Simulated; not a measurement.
# Where the states of Li₅Sn₂ lie

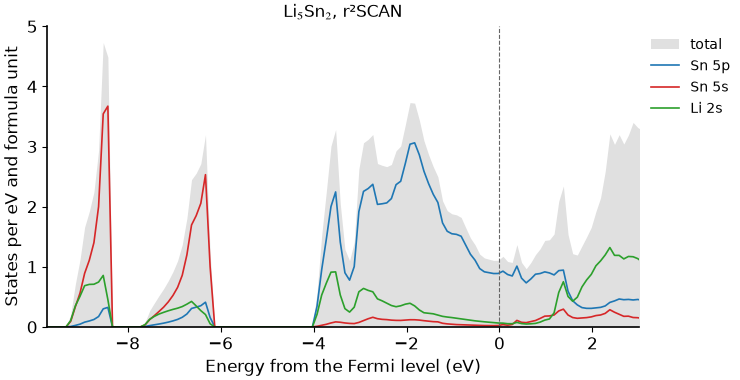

Li₅Sn₂ in the trigonal space group R3̄m, with a = 4.740 Å and c = 19.830 Å. Calculated with the r²SCAN functional (a plane-wave cutoff of 500 eV and 8 × 8 × 8 k-points); the density of states was taken on 12 × 12 × 12 k-points. Zero is the Fermi level. Much of the empty weight without a curve is what the projection leaves unassigned; the run counts them as Li 2p, though other empty shells have a part in them.

At the Fermi level the density of states is 1.1 states per eV and formula unit, mostly Sn 5p (80 %). From the Fermi level filled states run without a break down to −3.9 eV; the lowest 1 eV of this range is mostly Sn 5p (68 %) with Li 2s (28 %). The tallest filled peak in the plot stands near −8.5 eV and is mainly Sn 5s (74 %) with Li 2s (19 %).

Spin–orbit coupling is left out; with Sn it would split and shift some states.

Measured cost: 8 s on 4 threads of AMD EPYC 9R45 (Zen 5), shared host (SCF, states at listed k-points, bands and DOS, r2SCAN, Li5Sn2, 7 atoms, k-mesh 8×8×8, cutoff 500 eV, dense mesh 12×12×12).
